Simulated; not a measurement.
# Run report: TaN, single-point calculation

The run: single-point calculation of TaN (P6₃mc, 4 atoms in the cell). Method and program: DFT r2SCAN, scalar-relativistic, plane waves, PAW, no spin polarisation.

The structure derives from an entry of the Crystallography Open Database. Figures and captions count atoms from 1; the log counts them from 0 in places.

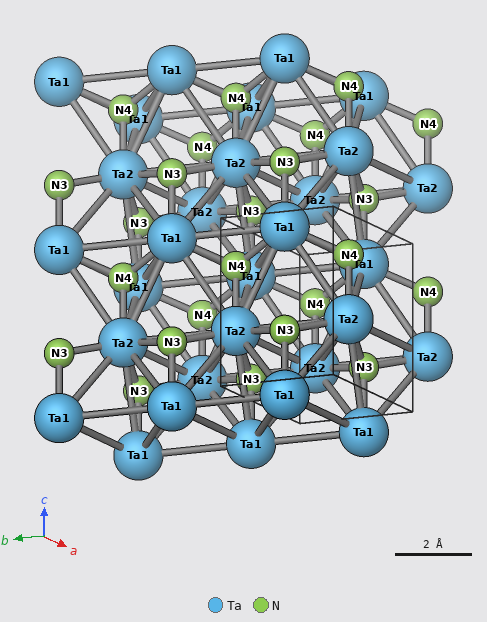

The structure as given in the input (ball-and-stick view of the cell of the calculation, repeated 2 × 3 × 2, seen at an oblique angle; atoms are numbered from 1 in the order of the input). An atom can appear more than once, as a periodic image.

**Summary**

```json
{"quantity": "outcome", "value": "converged"}
{"quantity": "space group (tolerance 0.01 Å)", "value": "P6₃mc (186)"}
{"quantity": "electrons treated", "value": "36"}
{"quantity": "free energy", "value": "−20656.4491 eV"}
{"quantity": "Fermi energy", "value": "22.687 eV"}
{"quantity": "gap on the k-point mesh", "value": "none (metallic)"}
{"quantity": "pressure", "value": "134.45 GPa"}
{"quantity": "largest force (length of the vector)", "value": "2.282 eV/Å"}
{"quantity": "hardware", "value": "2 threads of Intel Xeon (Granite Rapids), 32 GiB of memory available, shared host"}
{"quantity": "wall time", "value": "1.1 s (CPU time 2.1 s)"}
{"quantity": "peak memory", "value": "0.47 GiB"}
```

Spin–orbit coupling is left out, which matters for Ta. The cell is under a pressure of 134 GPa at this level, so it is not at its equilibrium volume.

**Input**
```yaml
crystal:
  lattice:
    - [3.0500010905, 0.0, 0.0]
    - [-1.5250005453, 2.641378426, 0.0]
    - [0.0, 0.0, 4.94]
  atoms:
    - { symbol: Ta, position: [0.3333333333, 0.6666666667, 0.0] }
    - { symbol: Ta, position: [0.6666666667, 0.3333333333, 0.5] }
    - { symbol: "N", position: [0.3333333333, 0.6666666667, 0.385] }
    - { symbol: "N", position: [0.6666666667, 0.3333333333, 0.885] }
basis:
  ecutwfc: 500
kpoints:
  mp_grid: { grid: [6, 6, 4] }
hamiltonian:
  xc: r2scan
scf:
  occupations: { method: gaussian, width: 0.1 }
output:
  forces: true
  stress: true
  eigenvalues: true
```

Command:
```bash
dft run input.yaml --threads 2 --pin off --max-ram 5120MiB --backend cpu --events-out ev --progress --plain --runs-dir out
```

**Output**
```
Engine: dft, x86_64-unknown-linux-gnu
Pseudopotentials: kind: paw
Pseudopotential: Ta, paw, valence charge 13, recommended cutoff 500 eV (meta_gga), Ta.paw
Pseudopotential: N, paw, valence charge 5, recommended cutoff 500 eV (meta_gga), N.paw
Functional definition: r2SCAN
  parameter k0 = 0.174
  parameter k1 = 0.065
  parameter a1 = 4.9479
  exchange = r2scan_x(k0 = k0, k1 = k1, a1 = a1)
  correlation = r2scan_c
Crystal: 4 atoms, lattice volume = 39.798 Å³
Basis set: ecut = 500 eV, 1015 PW (Γ), exchange–correlation on 96×96×160 points (64 copies of the dense FFT grid, shifted against one another)
Bands: 22, of which v1, the nominal top of the filled ones, is band 18 counted from 1 (17 counted from 0)
Symmetry: 12 space group operations
Space group: P63mc (ITA 186), of the structure as read, at distance tolerance 3.4e-5 Å
k-points: 21 of 144 (time reversal used)
Non-local potential: Ta, projectors of the file, l = 0: 3, l = 1: 2, l = 2: 2, l = 3: 1
Non-local potential: N, projectors of the file, l = 0: 2, l = 1: 2, l = 2: 1
PAW form: soft (Blöchl's): semilocal exchange-correlation on the pseudo side does not see the compensation charge
PAW frozen core: Ta, regenerated for the run's functional (the file was generated under x = pbe(κ = 0.804, μ = 0.2195149727645171), c = pbe(β = 0.06672455060314922))
PAW frozen core: N, regenerated for the run's functional (the file was generated under x = pbe(κ = 0.804, μ = 0.2195149727645171), c = pbe(β = 0.06672455060314922))
PAW one-centre angular grid: Ta, 590 points (default); XC on 160 Gauss nodes
PAW one-centre angular grid: N, 302 points (default); XC on 160 Gauss nodes
Initial density: superposition of atomic densities (neutral atoms: chi_scale 0, normalization atom), corrected by the library's trained network
Initial wavefunctions: pseudopotential atomic-orbital guess
Functional: x = r2scan, c = r2scan; τ floored in thin density (d = 2e-4 eV/Å³)
SCF iter   1: F=—  HF=-20656.321971 eV  |F-HF|=—  |Δ(HF+E_count)|=         —  Δρ=2.39e-2  dr2=1.86e-1  dr2_τ=5.68e-1  ethr=1.77e-3  ⟨swp⟩=5.7  Hψ=2171  notcnv=0
preconditioner: auto → none  [insulator: Δε(μ)=0.348 eV  Ē_g=10.783 eV  σ=0.100 eV  W_gap=0.82  n_scr=10 (ndim 8)  ℏωp=26.3 eV  f_vac=0.000  D(μ)=1.54/eV (n_scr^D=10)  ε∞_Penn≈7.0]
SCF iter   2: F=—  HF=-20656.460529 eV  |F-HF|=—  |Δ(HF+E_count)|=   1.39e-1  Δρ=1.35e-2  dr2=6.59e-2  dr2_τ=2.08e-2  ethr=5.17e-4  ⟨swp⟩=2.1  Hψ=923  notcnv=0  defer=2
SCF iter   3: F=—  HF=-20656.445945 eV  |F-HF|=—  |Δ(HF+E_count)|=   1.46e-2  Δρ=4.90e-3  dr2=3.97e-3  dr2_τ=3.36e-4  ethr=1.83e-4  ⟨swp⟩=2.0  Hψ=732  notcnv=0  defer=2
SCF iter   4: F=—  HF=-20656.449296 eV  |F-HF|=—  |Δ(HF+E_count)|=   3.35e-3  Δρ=1.41e-3  dr2=8.54e-4  dr2_τ=9.77e-5  ethr=1.10e-5  ⟨swp⟩=2.4  Hψ=794  notcnv=0  defer=2
SCF iter   5: F=—  HF=-20656.449103 eV  |F-HF|=—  |Δ(HF+E_count)|=   1.93e-4  Δρ=3.53e-4  dr2=4.86e-5  dr2_τ=2.19e-6  ethr=2.37e-6  ⟨swp⟩=2.0  Hψ=640  notcnv=0  defer=2
SCF iter   6: F=—  HF=-20656.449092 eV  |F-HF|=—  |Δ(HF+E_count)|=   1.04e-5  Δρ=4.24e-5  dr2=4.97e-7  dr2_τ=4.28e-8  ethr=1.35e-7  ⟨swp⟩=2.0  Hψ=672  notcnv=0  defer=2
SCF iter   7: F=-20656.449093 eV  HF=-20656.449093 eV  |F-HF|=3.66e-9  |Δ(HF+E_count)|=   2.80e-7  Δρ=1.33e-5  dr2=4.31e-8  dr2_τ=4.08e-9  ethr=2.78e-10  ⟨swp⟩=6.4  Hψ=2196  notcnv=0
SCF 1 converged in 7 iterations: F = -20656.449093 eV  dr2 = 4.31e-8
  greatest PAW one-centre occupation: 0.998 electrons in one spin orbital (limit 2), on the Ta atom at site 1 (counted from 0), in its partial waves of l = 0
```

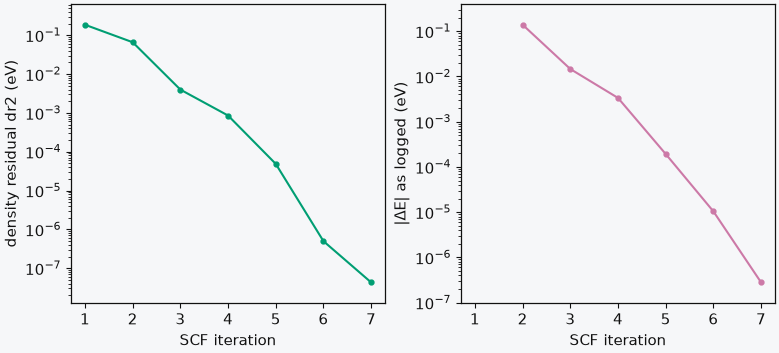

Convergence of the self-consistent field: density residual dr2 and size of the energy change against the SCF iteration. The residual falls at every step.

```
SCF converged after 7 iterations
Free energy (F): -20656.449093 eV
Harris-Foulkes:  -20656.449093 eV  (|F-HF|=3.66e-9)
Internal energy: -20656.441179 eV  (E = F + TS)
E sigma→0 (E₀):  -20656.445136 eV
Entropy (-TS):   -0.007914 eV (-1.978 meV/atom)
Fermi energy:    22.687269 eV
--- Per-component energies (eV) ---
  E_band       = -78.897531
  E_kinetic    = 1047.510801
  E_local      = -1349.076802  (includes V_loc(G=0)·N_el)
  E_nonlocal   = 133.708866
  E_hartree    = 489.526454
  E_xc         = -540.541782
  E_vxc        = -630.703745  (∫ρ·V_xc dr)
  E_paw        = -17113.683315  (= ΣΔE_a)
  E_vpaw       = -292.400422  (= ΣTr[D̂ρ^β])
  E_aug_tail   = 0.000231  (compensation charges beyond the density's cutoff)
  E_vtau       = 33.009515  (kinetic-family band-sum trace: ∫τ·v_τ [+ j·A + Jᵃ·Aᵃ] dr)
  E_ewald      = -3322.313943
  E_core_change = -1.571690  (= ΣΔE_core)
  E_smearing   = -0.007914  (= −TS)
  E_closure    = 0.000000  (closes the sum)
  Σ components = -20656.449093   (vs F -20656.449093, Δ=0.00e0)
--- Forces (eV/Å), atoms counted from 1 ---
  atom   1  Ta    -0.00000000    -0.00000000     2.28193501
  atom   2  Ta     0.00000000     0.00000000     2.28193501
  atom   3  N     -0.00000000    -0.00000000    -2.28185486
  atom   4  N      0.00000000     0.00000000    -2.28185486
  max |Σ_I F_I| component: 1.60e-4 eV/Å
--- Stress (GPa, compression-positive) ---
      142.987994      -0.000000      -0.000000
        0.000000     142.987994      -0.000000
       -0.000000      -0.000000     117.367875
  P = ⅓ Tr σ = 134.4480 GPa (1344.480 kbar)
--- Band table (eV; the first three rows and the last of 21) ---
  k-point 0: bands = ["-47.5137", "-47.4097", "-14.7106", "-13.5269", "-13.5269", "-13.3282", "-13.3282", "-13.2908", "2.3436", "3.9279", "13.4294", "13.4294", "13.7799", "14.4325", "14.4325", "14.7679", "21.9919", "21.9919", "22.4189", "24.9903", "25.5609", "25.5609"]
  k-point 1: bands = ["-47.4986", "-47.4250", "-14.5227", "-13.5222", "-13.4982", "-13.4982", "-13.3576", "-13.3576", "2.7049", "3.8361", "13.4121", "13.5296", "13.5296", "14.0403", "14.2323", "14.2323", "22.5827", "22.5827", "23.2427", "25.3773", "25.3773", "25.4569"]
  k-point 2: bands = ["-47.4619", "-47.4619", "-14.0439", "-14.0439", "-13.4283", "-13.4283", "-13.4283", "-13.4283", "3.4103", "3.4103", "13.2306", "13.2306", "13.8324", "13.8324", "13.8324", "13.8324", "24.0684", "24.0684", "24.0684", "24.0684", "24.7023", "24.7023"]
  k-point 20: bands = ["-47.3863", "-47.3863", "-14.6338", "-14.6338", "-14.0558", "-14.0558", "-13.5764", "-13.5764", "4.9670", "4.9670", "13.5662", "13.5662", "14.7192", "14.7192", "16.2207", "16.2207", "20.6671", "20.6671", "24.8694", "24.8694", "25.9112", "25.9112"]
```

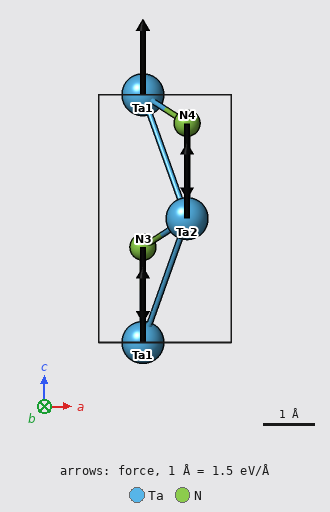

Forces on the atoms as black arrows (ball-and-stick view of the cell of the calculation, along the b axis; atoms are numbered from 1 in the order of the input). The largest act on Ta1, Ta2 (2.28 eV/Å); N3, N4 (2.28 eV/Å). The geometry is not a stationary point of this energy.
